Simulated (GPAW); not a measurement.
# Li2O (Fm-3m): the Li K absorption edge

How does the Li K edge of Li2O (Fm-3m) move when the bonds are compressed or stretched?

Method: X-ray absorption from dipole matrix elements to empty bands, plane-wave PAW LDA, in GPAW 26.7.0.

## Step 1: The structure

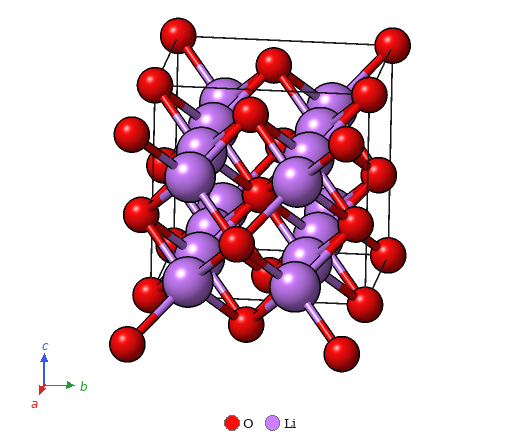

Start, viewed slightly off an axis; oxygen red, lithium purple. 2×1×1 cells are drawn. This picture shows the conventional cell, with its axes. Some periodic images of atoms are drawn too.

## Step 2: The field without a hole

The ground state comes first: it tells whether the system has a gap, which decides how the excited electron is treated.

scf.py reads:

```python
import numpy as np
from ase import Atoms
from ase.parallel import parprint, paropen
from gpaw import GPAW, PW, FermiDirac, Mixer, MixerDif, setup_paths
from gpaw.test import gen
setup_paths.insert(0, '.')
gen('Li', name='nch1s', xcname='LDA', corehole=(1, 0, 0), write_xml=True)
from gpaw.mpi import world
world.barrier()

atoms = Atoms('OLi2',
    cell=[[0, 2.305, 2.305],
     [2.305, 0, 2.305],
     [2.305, 2.305, 0]],
    scaled_positions=[[0, 0, 0],
     [0.75, 0.75, 0.75],
     [0.25, 0.25, 0.25]],
    pbc=True)
atoms.calc = calc = GPAW(legacy_gpaw=True, mode=PW(500, force_complex_dtype=True), xc='LDA', setups={1: 'nch1s'},
    kpts={'size': (9, 9, 9), 'gamma': True}, occupations=FermiDirac(0.05),
    charge=0, mixer=Mixer(0.1, 5, 50), maxiter=150,
    convergence={'density': 0.0001, 'eigenstates': 1e-6}, txt='scf.txt')
energy = atoms.get_potential_energy() + calc.get_reference_energy()
ef = calc.get_fermi_level()
out = dict(energy=energy, fermi=ef, forces=atoms.get_forces().tolist())
parprint(f'all-electron energy {energy:.4f} eV, Fermi level {ef:.4f} eV')
ev = np.array([[calc.get_eigenvalues(k, s) for k in range(len(calc.get_ibz_k_points()))] for s in range(calc.get_number_of_spins())])
out['homo'], out['lumo'], out['counts'] = ev[ev < ef].max(), ev[ev > ef].min(), sorted(set((ev < ef).sum((0, 2)).tolist()))
out['filled'] = (ev[:, 0] < ef).sum(1).tolist()
import json
with paropen('out.json', 'w') as f:
    json.dump(out, f)
```

Launch:

```bash
$ OMP_NUM_THREADS=1 mpirun -n 4 gpaw python scf.py
```

Numbers of over 12 decimals in the logs are rounded to 6 here.

The log of the run:

```text
Input parameters:
  convergence: {density: 0.0001,
                eigenstates: 1e-06}
  kpts: {gamma: True,
         size: (9, 9, 9)}
  maxiter: 150
  mixer: {backend: pulay,
          beta: 0.1,
          method: separate,
          nmaxold: 5,
          weight: 50}
  mode: {ecut: 500.0,
         force_complex_dtype: True,
         name: pw}
  occupations: {fixmagmom: False,
                name: fermi-dirac,
                width: 0.05}
  setups: {1: nch1s}

Initialize ...

[... PAW data sets ...]

Reference energy: -2427.125669  # eV

Spin-paired calculation

[... convergence settings ...]
Symmetries present (total): 24
  [... symmetry matrices ...]

729 k-points: 9 x 9 x 9 Monkhorst-Pack grid
35 k-points in the irreducible part of the Brillouin zone
       k-points in crystal coordinates                weights
   0:     0.00000000    0.00000000    0.00000000          1/729
   1:     0.11111111    0.11111111    0.00000000          6/729
   2:     0.11111111    0.11111111    0.11111111          8/729
   3:     0.22222222    0.11111111    0.11111111         12/729
   4:     0.22222222    0.22222222    0.00000000          6/729
   5:     0.22222222    0.22222222    0.11111111         24/729
   6:     0.22222222    0.22222222    0.22222222          8/729
   7:     0.33333333    0.22222222    0.11111111         24/729
   8:     0.33333333    0.22222222    0.22222222         24/729
   9:     0.33333333    0.33333333   -0.33333333         12/729
          ...
  34:     0.44444444    0.44444444    0.44444444          8/729

Wave functions: Plane wave expansion
  Cutoff energy: 500.000 eV
  Number of coefficients (min, max): 609, 634
  Pulay-stress correction: 0.000000 eV/Ang^3 (de/decut=0.000000)
  Using FFTW library
  Wavefunction extrapolation:
    Improved wavefunction reuse through dual PAW basis

Occupation numbers: Fermi-Dirac:
  width: 0.0500  # eV

Eigensolver
   Davidson(niter=2)

Densities:
  Coarse grid: 18*18*18 grid
  Fine grid: 36*36*36 grid
  Total Charge: 0.000000

Density mixing:
  Method: separate
  Backend: pulay
  Linear mixing parameter: 0.1
  old densities: 5
  Width of damping distribution: 1.1
  Damping of long wavelength oscillations: 50

[... Hamiltonian set-up ...]
Number of atoms: 3
Number of atomic orbitals: 12
Number of bands in calculation: 9
Number of valence electrons: 8
Bands to converge: occupied

... initialized

Initializing position-dependent things.

Density initialized from atomic densities
Creating initial wave functions:
  9 bands from LCAO basis set

                  Li

           Li

       O

Atomic positions and initial magnetic moments

Positions:
   0 O      0.000000    0.000000    0.000000    ( 0.0000,  0.0000,  0.0000)
   1 Li     3.457500    3.457500    3.457500    ( 0.0000,  0.0000,  0.0000)
   2 Li     1.152500    1.152500    1.152500    ( 0.0000,  0.0000,  0.0000)

Unit cell:
           periodic     x           y           z      points  spacing
  1. axis:    yes    0.000000    2.305000    2.305000    18     0.1479
  2. axis:    yes    2.305000    0.000000    2.305000    18     0.1479
  3. axis:    yes    2.305000    2.305000    0.000000    18     0.1479

  Lengths:   3.259762   3.259762   3.259762
  Angles:   60.000000  60.000000  60.000000

Effective grid spacing dv^(1/3) = 0.1613

iter:   1   -16.059579
iter:   2   -15.730326   -1.83  -0.80
iter:   3   -15.429644   -1.94  -0.89
iter:   4   -15.386167   -2.89  -1.11
iter:   5   -15.386375   -3.10  -1.67
iter:   6   -15.385001c  -3.65  -2.13
iter:   7   -15.384757c  -4.95  -2.56
iter:   8   -15.384757c  -6.86c -3.87
iter:   9   -15.384757c  -7.43c -4.18c

Converged after 9 iterations.

Dipole moment: (-0.000342, -0.000342, -0.000342) |e|*Ang

Energy contributions relative to reference atoms: (reference = -2427.125669)

Kinetic:        +14.038311
Potential:      -12.217276
External:        +0.000000
XC:             -17.239616
Entropy (-ST):   -0.000000
Local:           +0.033824
SIC:             +0.000000
--------------------------
Free energy:    -15.384757
Extrapolated:   -15.384757

Showing only first 2 kpts
 Kpt  Band  Eigenvalues  Occupancy
  0     2      1.00686    2.00000
  0     3      1.00688    2.00000
  0     4      6.26091    0.00000
  0     5     12.63134    0.00000

  1     2      0.81341    2.00000
  1     3      0.81343    2.00000
  1     4      6.64548    0.00000
  1     5     12.76330    0.00000

Fermi level: 2.42430

Gap: 4.904 eV
Transition (v -> c):
  (s=0, k=0, n=3, [0.00, 0.00, 0.00]) -> (s=0, k=30, n=4, [0.44, 0.44, 0.00])
Direct/indirect transitions are different
Direct gap: 5.254 eV
Transition at: (s=0, k=0, n=3, [0.00, 0.00, 0.00])

Forces in eV/Ang:
  0 O     0.00000    0.00000    0.00000
  1 Li    0.00000    0.00000   -0.00000
  2 Li    0.00000    0.00000    0.00000
Scalar-relativistic atomic LDA calculation for Li (Lithium, Z=3)
Core hole in 1s state (1s occupation: 2.0)
300 radial gridpoints.
|------------------------------------------------|
|------------------------------------------------|
[... the atom generator's iteration count ...]

Energy contributions:
-------------------------
Kinetic:       +7.239206
XC:            -1.652020
Potential:    -12.922674
-------------------------
Total:         -7.335488

state      eigenvalue         ekin         rmax
-----------------------------------------------
1s^2.0 :    -1.878344     3.502985        0.365
2s^1.0 :    -0.105610     0.233235        3.124
2p^0.0 :    -0.041382     0.137004        3.898
-----------------------------------------------
(units: Bohr and Hartree)

Generating PAW setup
Kinetic energy of the core from tauc = 7.006868
Cutoffs:
rc(s)=2.000
rc(p)=2.000
rc(d)=2.000
rc(vbar)=1.800
rc(comp)=2.000
rc(nct)=2.000

Kinetic energy of the core states: 7.005971
Charge: 0.0
Core electrons: 2.0
Valence electrons: 1.0
Pseudo-core charge: 0.168869
Shape function alpha=2.500
Pseudo-electron charge 1.164086
state    eigenvalue         norm
--------------------------------
2s(1) :    -0.105610     0.995217
*s    :     0.894390
2p(0) :    -0.041382     0.995581
*p    :     0.958618
*d    :     0.000000
--------------------------------

Diagonalizing with gridspacing h=0.050

state   all-electron     PAW
-------------------------------
2s:      -0.105610    -0.105589
2p:      -0.041382    -0.041286
*d:                    0.026692
*f:                    0.061621
-------------------------------
all-electron energy -2442.5104 eV, Fermi level 2.4243 eV
```

Wall time 3.8 s (4 MPI ranks of Arm Neoverse V1, shared host); peak memory 0.16 GiB.

The mesh shows a gap of 4.90 eV, so the hole is first treated in a charged cell, without the excited electron.

## Step 3: Supercell without a hole, the energy reference

The photon energy needs a difference of total energies, so the cell and mesh of the coming hole run are first run without a hole.

Edit scf.py of step 2 so:

```diff
@@ -10,12 +10,27 @@
 
-atoms = Atoms('OLi2',
-    cell=[[0, 2.305, 2.305],
-     [2.305, 0, 2.305],
-     [2.305, 2.305, 0]],
+atoms = Atoms('O6Li12',
+    cell=[[-2.305, -2.305, -4.61],
+     [-2.305, -2.305, 4.61],
+     [-2.305, 4.61, 2.305]],
     scaled_positions=[[0, 0, 0],
-     [0.75, 0.75, 0.75],
-     [0.25, 0.25, 0.25]],
+     [0.66666667, 0, 0.33333333],
+     [0.5, 0.5, 0],
+     [0.33333333, 0, 0.66666667],
+     [0.16666667, 0.5, 0.33333333],
+     [0.83333333, 0.5, 0.66666667],
+     [0.875, 0.625, 0],
+     [0.54166667, 0.625, 0.33333333],
+     [0.375, 0.125, 0],
+     [0.20833333, 0.625, 0.66666667],
+     [0.04166667, 0.125, 0.33333333],
+     [0.70833333, 0.125, 0.66666667],
+     [0.625, 0.875, 0],
+     [0.29166667, 0.875, 0.33333333],
+     [0.125, 0.375, 0],
+     [0.95833333, 0.875, 0.66666667],
+     [0.79166667, 0.375, 0.33333333],
+     [0.45833333, 0.375, 0.66666667]],
     pbc=True)
-atoms.calc = calc = GPAW(legacy_gpaw=True, mode=PW(500, force_complex_dtype=True), xc='LDA', setups={1: 'nch1s'},
-    kpts={'size': (9, 9, 9), 'gamma': True}, occupations=FermiDirac(0.05),
+atoms.calc = calc = GPAW(legacy_gpaw=True, mode=PW(500, force_complex_dtype=True), xc='LDA', setups={6: 'nch1s'},
+    kpts={'size': (4, 3, 4), 'gamma': True}, occupations=FermiDirac(0.02),
     charge=0, mixer=Mixer(0.1, 5, 50), maxiter=150,
```

The log of the run:

```text
Input parameters:
  convergence: {density: 0.0001,
                eigenstates: 1e-06}
  kpts: {gamma: True,
         size: (4, 3, 4)}
  maxiter: 150
  mixer: {backend: pulay,
          beta: 0.1,
          method: separate,
          nmaxold: 5,
          weight: 50}
  mode: {ecut: 500.0,
         force_complex_dtype: True,
         name: pw}
  occupations: {fixmagmom: False,
                name: fermi-dirac,
[...]
--------------------------------
2s(1) :    -0.105610     0.995217
*s    :     0.894390
2p(0) :    -0.041382     0.995581
*p    :     0.958618
*d    :     0.000000
--------------------------------

Diagonalizing with gridspacing h=0.050

state   all-electron     PAW
-------------------------------
2s:      -0.105610    -0.105589
2p:      -0.041382    -0.041286
*d:                    0.026692
*f:                    0.061621
-------------------------------
all-electron energy -14654.6693 eV, Fermi level 2.3973 eV
[key lines of the parts left out:]
Converged after 12 iterations.
Dipole moment: (0.000793, 0.000793, -0.001136) |e|*Ang
Free energy:    -91.915299
Fermi level: 2.39731
```

It took 17 s on 4 MPI ranks; peak memory 0.27 GiB; 68 s of CPU time.

Reference energy: -14654.669 eV with the cores included.

[end of part 1 of 4]

[Banner, clock and machine lines of the logs are left out without a mark of their own.]

[Logs are printed without paths, hosts, clocks, repeated set-up lines and the standing remarks that a program may print on its own settings, such as how far it seeks lower states.]

[Hosts, paths, dates, database ids (printed as entryN), source tags and the programs' standing remarks are cut or masked in the printed files.]

[Lists of maxima count a maximum above −3 eV only where it reaches 4 % of the highest in the window and stands out from its surroundings by 2 % of it (1.5 % where it reaches 55 %); shoulders and weaker maxima are passed over, and of the rest the first, up to two pre-edge ones and the few strongest are named.]
